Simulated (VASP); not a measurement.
# FeCO3 (Siderite): the relaxed cell at several levels, part 3 of 4

Aim: relax FeCO3 (Siderite) at several levels and hold each cell against experiment. The start is a cell from a database of measured crystal structures.

VASP 6.6.1, plane waves and PAW; the level of theory is named at each step.

So far. Step 2 (Relaxation with LDA): It ends with a largest force of 0.002 eV/Å and a pressure of 0.04 GPa. The volume lies -8.2 % from that of the database's start, which holds the thermal and zero-point expansion of its experiment. LDA is known to overbind. The conventional cell has a = 4.636 and c = 14.436 Å. Step 3 (Relaxation with PBEsol): It ends at 9.395 Å³/atom, -3.7 % from the start, with -0.06 GPa left. The conventional cell has a = 4.678 and c = 14.873 Å.

### Step 4. Relaxation with r2SCAN

This step: r2SCAN, spin-polarised from a ferromagnetic start; plane waves and PAW (Fe, C, O) (VASP 6.6.1).

r2SCAN adds the kinetic-energy density, costs more than a GGA and is run with LASPH.

The input, INCAR:

```
SYSTEM = FeCO3
PREC = Accurate
ENCUT = 560
EDIFF = 1E-06
NELM = 100
ISMEAR = -1
SIGMA = 0.05
LREAL = .FALSE.
ALGO = Normal
METAGGA = R2SCAN
LASPH = .TRUE.
NBANDS = 49
ISPIN = 2
MAGMOM = 3 3 0 0 0 0 0 0 0 0
LMAXMIX = 4
LORBIT = 11
LWAVE = .FALSE.
LCHARG = .FALSE.
KPAR = 8
IBRION = 2
NSW = 60
ISIF = 3
EDIFFG = -0.01
```

The input, POSCAR:

```
FeCO3
1.0
    2.3443500000      4.0605333107      0.0000000000
   -2.3443500000      4.0605333107      0.0000000000
    0.0000000000     -2.7070222071      5.1243333333
Fe C O
2 2 6
Direct
    0.0000000000      0.0000000000      0.0000000000
    0.5000000000      0.5000000000      0.5000000000
    0.2500000000      0.2500000000      0.7500000000
    0.7500000000      0.7500000000      0.2500000000
    0.5243000000      0.9757000000      0.7500000000
    0.2500000000      0.5243000000      0.7500000000
    0.9757000000      0.2500000000      0.7500000000
    0.4757000000      0.0243000000      0.2500000000
    0.7500000000      0.4757000000      0.2500000000
    0.0243000000      0.7500000000      0.2500000000
```

The input, KPOINTS:

```
Automatic mesh
0
Gamma
6 6 6
0 0 0
```

Potentials, in the order of the species: Fe, C and O (PBE family, release 64).

Run with:

```console
$ mpirun -np 8 vasp_std
```

The program printed:

```text
[banner, memory and clock lines left out]
running    8 mpi-ranks, on    1 nodes
[...]
[... a notice as in an earlier step ...]

 [... a notice as in an earlier step ...]

 LDA part: xc-table for (None), standard interpolation
 POSCAR, INCAR and KPOINTS ok, starting setup
[...]
entering main loop
       N       E                     dE             d eps       ncg     rms          rms(c)
DAV:   1     0.669991821020E+03    0.66999E+03   -0.29710E+04  6296   0.144E+03
DAV:   2    -0.338427591056E+02   -0.70383E+03   -0.63142E+03  6723   0.396E+02
DAV:   3    -0.121825389881E+03   -0.87983E+02   -0.83151E+02  7145   0.158E+02
DAV:   4    -0.125360425774E+03   -0.35350E+01   -0.34615E+01  8196   0.325E+01
[...]
DAV:  19    -0.982277101486E+02   -0.33970E-05   -0.17926E-05  7909   0.305E-02    0.556E-03
DAV:  20    -0.982277117353E+02   -0.15866E-05   -0.63137E-06  5241   0.107E-02    0.334E-03
DAV:  21    -0.982277117204E+02    0.14877E-07   -0.81130E-07  4110   0.732E-03
   1 F= -.98227712E+02 E0= -.98187902E+02  d E =-.982277E+02  mag=     8.0000
[... from here on, the cycles between the ionic steps are left out ...]
   2 F= -.98180190E+02 E0= -.98140683E+02  d E =0.475213E-01  mag=     8.0000
   3 F= -.98238461E+02 E0= -.98198706E+02  d E =-.107488E-01  mag=     8.0000
   4 F= -.98250325E+02 E0= -.98211579E+02  d E =-.118642E-01  mag=     8.0000
   5 F= -.98250640E+02 E0= -.98212083E+02  d E =-.121792E-01  mag=     8.0000
   6 F= -.98253066E+02 E0= -.98214771E+02  d E =-.242595E-02  mag=     8.0000
   7 F= -.98255734E+02 E0= -.98218188E+02  d E =-.509386E-02  mag=     8.0000
   8 F= -.98251604E+02 E0= -.98214178E+02  d E =0.412921E-02  mag=     8.0000
   9 F= -.98256000E+02 E0= -.98218486E+02  d E =-.266541E-03  mag=     8.0000
[...]
reached required accuracy - stopping structural energy minimisation
```

The job ended after 46 min (8 MPI ranks of AMD EPYC 7571, shared host; peak memory 3.9 GiB; 6.2 h of CPU time).

OUTCAR, selected parts (step 4):

```text
  Total       -0.0341787     -0.0341787     -0.0619787      0.0000000     -0.0000000     -0.0000000
  in kB       -0.5717095     -0.5717095     -1.0367207      0.0000000     -0.0000000     -0.0000000
  external PRESSURE =      -0.7267133 kB  Pullay stress =       0.0000000 kB

 POSITION                                       TOTAL-FORCE (eV/Angst)
 -----------------------------------------------------------------------------------
     -0.00000      0.00000      0.00000         0.000000     -0.000000     -0.000000
     -0.00000      2.71520      2.50037         0.000000     -0.000000      0.000000
     -0.00000      0.00000      3.75056         0.000000     -0.000000     -0.000000
     -0.00000      5.43040      1.25019         0.000000     -0.000000     -0.000000
     -1.06045      4.07280      3.75056         0.001907     -0.000000      0.000000
     -0.64549      1.11803      3.75056        -0.000953      0.001651     -0.000000
      1.70594      2.95477      3.75056        -0.000953     -0.001651      0.000000
      1.06045      1.35760      1.25019        -0.001907     -0.000000     -0.000000
      0.64549      4.31237      1.25019         0.000953     -0.001651      0.000000
     -1.70594      2.47563      1.25019         0.000953      0.001651     -0.000000
 -----------------------------------------------------------------------------------
    total drift:                               -0.000000     -0.000000      0.000000

  FREE ENERGIE OF THE ION-ELECTRON SYSTEM (eV)
  ---------------------------------------------------
  free  energy   TOTEN  =       -98.2560001507 eV

  energy  without entropy=      -98.1809725938  energy(sigma->0) =      -98.21848637

 magnetization (x)
# of ion       s       p       d       tot
------------------------------------------
    1        0.020   0.015   3.641   3.676
    2        0.020   0.015   3.641   3.676
    3        0.002   0.018   0.000   0.019
    4        0.002   0.018   0.000   0.019
    5        0.010   0.061   0.000   0.071
    6        0.010   0.061   0.000   0.071
    7        0.010   0.061   0.000   0.071
    8        0.010   0.061   0.000   0.071
    9        0.010   0.061   0.000   0.071
   10        0.010   0.061   0.000   0.071
--------------------------------------------------
tot          0.104   0.431   7.283   7.818

[... 2 parts as in an earlier step ...]

[... 2 further parts left out ...]
[key lines of the parts left out:]
E-fermi :   5.0847
```

The steps of the relaxation:

| step | energy less that of the first step (eV) | largest force (eV/Å) | pressure (GPa) | volume (Å³) |
| --- | --- | --- | --- | --- |
| 1 | 0.0000 | 0.4132 | -0.30 | 97.56 |
| 2 | 0.0475 | 1.1506 | -5.58 | 97.30 |
| 3 | -0.0107 | 0.0799 | -1.94 | 97.48 |
| 4 | -0.0226 | 0.0610 | -0.10 | 95.99 |
| 5 | -0.0229 | 0.0589 | 0.27 | 95.71 |
| 6 | -0.0254 | 0.0218 | 0.26 | 95.72 |
| 7 | -0.0280 | 0.0730 | 0.28 | 95.73 |
| 8 | -0.0239 | 0.2779 | -1.42 | 96.00 |
| 9 | -0.0283 | 0.0019 | -0.07 | 95.78 |

| conventional cell, symmetrised | before | after | change |
| --- | --- | --- | --- |
| a (Å) | 4.689 | 4.703 | +0.3 % |
| b (Å) | 4.689 | 4.703 | +0.3 % |
| c (Å) | 15.373 | 15.002 | -2.4 % |
| volume (Å³/atom) | 9.76 | 9.58 | -1.8 % |

The relaxed structure:

```cif
data_structure
_symmetry_space_group_name_H-M 'P 1'
_symmetry_Int_Tables_number 1
_cell_length_a 4.7029
_cell_length_b 4.7029
_cell_length_c 5.6903
_cell_angle_alpha 114.408
_cell_angle_beta 114.408
_cell_angle_gamma 60.000
_cell_volume 95.78
loop_
_atom_site_label
_atom_site_type_symbol
_atom_site_fract_x
_atom_site_fract_y
_atom_site_fract_z
_atom_site_occupancy
Fe1 Fe 0.00000 0.00000 0.00000 1
Fe2 Fe 0.50000 0.50000 0.50000 1
C3 C 0.25000 0.25000 0.75000 1
C4 C 0.75000 0.75000 0.25000 1
O5 O 0.52451 0.97549 0.75000 1
O6 O 0.25000 0.52451 0.75000 1
O7 O 0.97549 0.25000 0.75000 1
O8 O 0.47549 0.02451 0.25000 1
O9 O 0.75000 0.47549 0.25000 1
O10 O 0.02451 0.75000 0.25000 1
```

Spin moment in the PAW sphere by atom:

| atom | spin moment in the PAW sphere (μB) |
| --- | --- |
| Fe1 | 3.68 |
| Fe2 | 3.68 |
| C3 | 0.02 |
| C4 | 0.02 |
| O5 | 0.07 |
| O6 | 0.07 |
| O7 | 0.07 |
| O8 | 0.07 |
| O9 | 0.07 |
| O10 | 0.07 |

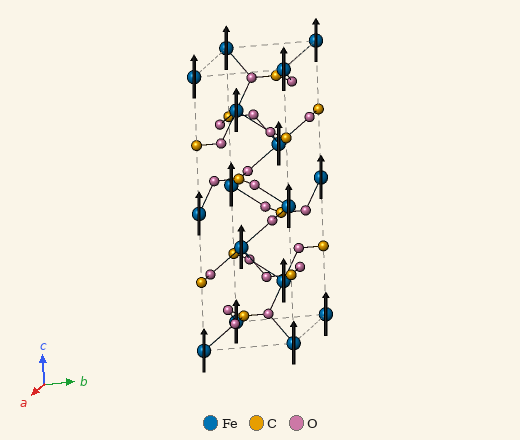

Spin moment in the PAW sphere as arrows, the longest 3.68 μB. Up and down stand for the sign. Arrows give size and sign along the axis of quantisation, drawn up and down the page. Bonds to atoms that aren't drawn are left out. Some periodic images of atoms are drawn too.

It ends at 9.578 Å³/atom, -1.8 % from the start, with -0.07 GPa left. The conventional cell has a = 4.703 and c = 15.002 Å.

### Step 5. Relaxation with r2SCAN + rVV10

This step: r2SCAN with rVV10, spin-polarised from a ferromagnetic start; plane waves and PAW (Fe, C, O) (VASP 6.6.1).

LUSE_VDW switches on a nonlocal correlation term for dispersion.

Edit INCAR of step 4 so:

```diff
@@ -10,2 +10,6 @@
 METAGGA = R2SCAN
+LUSE_VDW = .TRUE.
+IVDW_NL = 2
+BPARAM = 11.95
+CPARAM = 0.0093
 LASPH = .TRUE.
```

POSCAR is that of step 4.

KPOINTS is that of step 4.

Run with:

```console
$ mpirun -np 8 vasp_std
```

The program printed:

```text
[banner, memory and clock lines left out]
running    8 mpi-ranks, on    1 nodes
[...]
[... a notice as in an earlier step ...]

|                                                                             |
|               ----> ADVICE to this user running VASP <----                  |
|                                                                             |
|     You have switched on vdW-DFT.                                           |
|     This routine was written and supplied by Jiri Klimes. We recommend      |
|     that you carefully read and cite the following publications:            |
|       J. Klimes, D.R. Bowler, A. Michelides                                 |
|          J. Phys.: Cond Matt. 22 022201 (2010)                              |
|       J. Klimes, D.R. Bowler, A. Michelides                                 |
|          Phys. Rev. B. 83, 195131 (2011)                                    |
|     and references therein.                                                 |
|                                                                             |

 [... a notice as in an earlier step ...]

 LDA part: xc-table for (None), standard interpolation
 POSCAR, INCAR and KPOINTS ok, starting setup
[...]
entering main loop
       N       E                     dE             d eps       ncg     rms          rms(c)
Total rVV10 correction in eV:      1.4828236    64.0362685
Total rVV10 correction in eV:      1.4828236    64.0362685
Total rVV10 correction in eV:      1.4828236    64.0362685
Total rVV10 correction in eV:      1.4828236    64.0362685
Total rVV10 correction in eV:      1.4828236    64.0362685
Total rVV10 correction in eV:      1.4828236    64.0362685
Total rVV10 correction in eV:      1.4828236    64.0362685
Total rVV10 correction in eV:      1.4828236    64.0362685
DAV:   1     0.670671494205E+03    0.67067E+03   -0.29691E+04  6296   0.144E+03
DAV:   2    -0.322308789906E+02   -0.70290E+03   -0.63063E+03  6716   0.395E+02
DAV:   3    -0.120174022578E+03   -0.87943E+02   -0.83097E+02  7155   0.157E+02
DAV:   4    -0.123713722565E+03   -0.35397E+01   -0.34666E+01  8188   0.325E+01
DAV:   5    -0.123834591601E+03   -0.12087E+00   -0.12072E+00  8495   0.582E+00    0.321E+01
Total rVV10 correction in eV:      1.5431260    64.0362694
Total rVV10 correction in eV:      1.5431260    64.0362694
Total rVV10 correction in eV:      1.5431260    64.0362694
Total rVV10 correction in eV:      1.5431260    64.0362694
Total rVV10 correction in eV:      1.5431260    64.0362694
Total rVV10 correction in eV:      1.5431260    64.0362694
Total rVV10 correction in eV:      1.5431260    64.0362694
Total rVV10 correction in eV:      1.5431260    64.0362694
DAV:   6    -0.105930807827E+03    0.17904E+02   -0.16726E+02  8861   0.855E+01    0.668E+01
[...]
Total rVV10 correction in eV:      1.6102382    64.0362689
Total rVV10 correction in eV:      1.6102382    64.0362689
Total rVV10 correction in eV:      1.6102382    64.0362689
Total rVV10 correction in eV:      1.6102382    64.0362689
Total rVV10 correction in eV:      1.6102382    64.0362689
Total rVV10 correction in eV:      1.6102382    64.0362689
Total rVV10 correction in eV:      1.6102382    64.0362689
Total rVV10 correction in eV:      1.6102382    64.0362689
DAV:   3    -0.966299263605E+02    0.40382E-03   -0.40980E-03  8039   0.509E-01    0.223E-01
Total rVV10 correction in eV:      1.6103485    64.0362689
Total rVV10 correction in eV:      1.6103485    64.0362689
Total rVV10 correction in eV:      1.6103485    64.0362689
Total rVV10 correction in eV:      1.6103485    64.0362689
Total rVV10 correction in eV:      1.6103485    64.0362689
Total rVV10 correction in eV:      1.6103485    64.0362689
Total rVV10 correction in eV:      1.6103485    64.0362689
Total rVV10 correction in eV:      1.6103485    64.0362689
DAV:   4    -0.966297933014E+02    0.13306E-03   -0.19151E-04  9136   0.107E-01    0.120E-01
Total rVV10 correction in eV:      1.6103902    64.0362689
Total rVV10 correction in eV:      1.6103902    64.0362689
Total rVV10 correction in eV:      1.6103902    64.0362689
Total rVV10 correction in eV:      1.6103902    64.0362689
Total rVV10 correction in eV:      1.6103902    64.0362689
Total rVV10 correction in eV:      1.6103902    64.0362689
Total rVV10 correction in eV:      1.6103902    64.0362689
Total rVV10 correction in eV:      1.6103902    64.0362689
DAV:   5    -0.966297418992E+02    0.51402E-04   -0.66125E-05  8652   0.532E-02    0.440E-02
Total rVV10 correction in eV:      1.6104089    64.0362689
Total rVV10 correction in eV:      1.6104089    64.0362689
Total rVV10 correction in eV:      1.6104089    64.0362689
Total rVV10 correction in eV:      1.6104089    64.0362689
Total rVV10 correction in eV:      1.6104089    64.0362689
Total rVV10 correction in eV:      1.6104089    64.0362689
Total rVV10 correction in eV:      1.6104089    64.0362689
Total rVV10 correction in eV:      1.6104089    64.0362689
DAV:   6    -0.966297497321E+02   -0.78328E-05   -0.10473E-05  8580   0.323E-02    0.155E-02
 hard stop encountered!  aborting job ...
|                                                                             |
|           W    W    AA    RRRRR   N    N  II  N    N   GGGG   !!!           |
|           W    W   A  A   R    R  NN   N  II  NN   N  G    G  !!!           |
|           W    W  A    A  R    R  N N  N  II  N N  N  G       !!!           |
|           W WW W  AAAAAA  RRRRR   N  N N  II  N  N N  G  GGG   !            |
|           WW  WW  A    A  R   R   N   NN  II  N   NN  G    G                |
|           W    W  A    A  R    R  N    N  II  N    N   GGGG   !!!           |
|                                                                             |
|     The electronic self-consistency was not achieved in the given           |
|     number of steps (NELM). The forces and other quantities evaluated       |
|     might not be reliable so examine the results carefully. If you find     |
|     spurious results, we suggest increasing NELM, if you were close to      |
|     convergence or switching to a different ALGO or adjusting the           |
|     density mixing parameters otherwise.                                    |
|                                                                             |

 soft stop encountered!  aborting job ...
```

It took 49 min on 8 MPI ranks.

The run was stopped at its time limit, by a STOPCAR file.

By then 4 ionic steps had been finished.

More ranks or a longer limit would be the way on, or going on from the last geometry.

### Step 6. Relaxation with BLYP + D3(BJ)

This step: BLYP with D3(BJ), spin-polarised from a ferromagnetic start; plane waves and PAW (Fe, C, O) (VASP 6.6.1).

BLYP comes from molecular chemistry and underbinds dense solids. A dispersion term adds the long-range attraction that semilocal functionals lack. D3 with Becke-Johnson damping keeps a finite attraction at short range.

The input, INCAR:

```
SYSTEM = FeCO3
PREC = Accurate
ENCUT = 560
EDIFF = 1E-06
NELM = 100
ISMEAR = -1
SIGMA = 0.05
LREAL = .FALSE.
ALGO = Normal
GGA = B5
ALDAX = 1
AGGAX = 1
AGGAC = 1
ALDAC = 0
IVDW = 12
VDW_S6 = 1
VDW_S8 = 2.6996
VDW_A1 = 0.4298
VDW_A2 = 4.2359
NBANDS = 49
ISPIN = 2
MAGMOM = 3 3 0 0 0 0 0 0 0 0
LASPH = .TRUE.
LMAXMIX = 4
LORBIT = 11
LWAVE = .FALSE.
LCHARG = .FALSE.
KPAR = 8
IBRION = 2
NSW = 60
ISIF = 3
EDIFFG = -0.01
```

POSCAR is that of step 5.

KPOINTS is that of step 5.

Run with:

```console
$ mpirun -np 8 vasp_std
```

The program printed:

```text
[banner, memory and clock lines left out]
running    8 mpi-ranks, on    1 nodes
[...]
[... a notice as in an earlier step ...]

 [... a notice as in an earlier step ...]

 LDA part: xc-table for (Slater(with rela. corr.)+VWN5), standard interpolation
 POSCAR, INCAR and KPOINTS ok, starting setup
[...]
entering main loop
       N       E                     dE             d eps       ncg     rms          rms(c)
DAV:   1     0.695102790453E+03    0.69510E+03   -0.29225E+04  6296   0.141E+03
DAV:   2     0.677332034926E+01   -0.68833E+03   -0.61827E+03  6704   0.387E+02
DAV:   3    -0.790210497295E+02   -0.85794E+02   -0.80413E+02  7077   0.154E+02
DAV:   4    -0.824222834792E+02   -0.34012E+01   -0.33255E+01  8214   0.317E+01
[...]
DAV:  16    -0.722247284164E+02   -0.61116E-05   -0.24649E-05  9639   0.545E-02    0.204E-02
DAV:  17    -0.722247271583E+02    0.12582E-05   -0.84274E-06  7289   0.338E-02    0.831E-03
DAV:  18    -0.722247267199E+02    0.43832E-06   -0.22606E-06  6008   0.183E-02
   1 F= -.75654563E+02 E0= -.75612034E+02  d E =-.756546E+02  mag=     7.9999
[... from here on, the cycles between the ionic steps are left out ...]
   2 F= -.75294978E+02 E0= -.75252539E+02  d E =0.359586E+00  mag=     8.0000
   3 F= -.75691710E+02 E0= -.75649143E+02  d E =-.371463E-01  mag=     8.0000
   4 F= -.75691759E+02 E0= -.75649194E+02  d E =-.371955E-01  mag=     8.0000
   5 F= -.75691750E+02 E0= -.75649186E+02  d E =-.371868E-01  mag=     8.0000
   6 F= -.75696383E+02 E0= -.75654072E+02  d E =-.463235E-02  mag=     8.0000
   7 F= -.75703768E+02 E0= -.75662227E+02  d E =-.120178E-01  mag=     8.0000
   8 F= -.75704326E+02 E0= -.75663097E+02  d E =-.125759E-01  mag=     8.0000
   9 F= -.75704707E+02 E0= -.75663335E+02  d E =-.381112E-03  mag=     8.0000
  10 F= -.75704881E+02 E0= -.75663558E+02  d E =-.554349E-03  mag=     8.0000
  11 F= -.75703819E+02 E0= -.75662430E+02  d E =0.106199E-02  mag=     8.0000
  12 F= -.75705003E+02 E0= -.75663663E+02  d E =-.122378E-03  mag=     8.0000
[...]
reached required accuracy - stopping structural energy minimisation
```

Run time: 18 min. Hardware: 8 MPI ranks; peak memory 3.8 GiB; 2.4 h of CPU time.

(Continued in part 4 of 4.)

[Lines on the potential files, build, host, timing and source positions are cut from VASP's logs without a mark.]

[Logs are printed without paths, hosts, clocks, repeated set-up lines and the standing remarks that a program may print on its own settings, such as how far it seeks lower states.]

[Hosts, paths, dates, database ids (printed as entryN), source tags and the programs' standing remarks are cut or masked in the printed files.]

[A measured line is paired with the nearest computed mode of its activity, which favours agreement.]

[In band tables of VASP the shares of atoms and orbitals are scaled to a sum of 1 inside the atoms' spheres.]
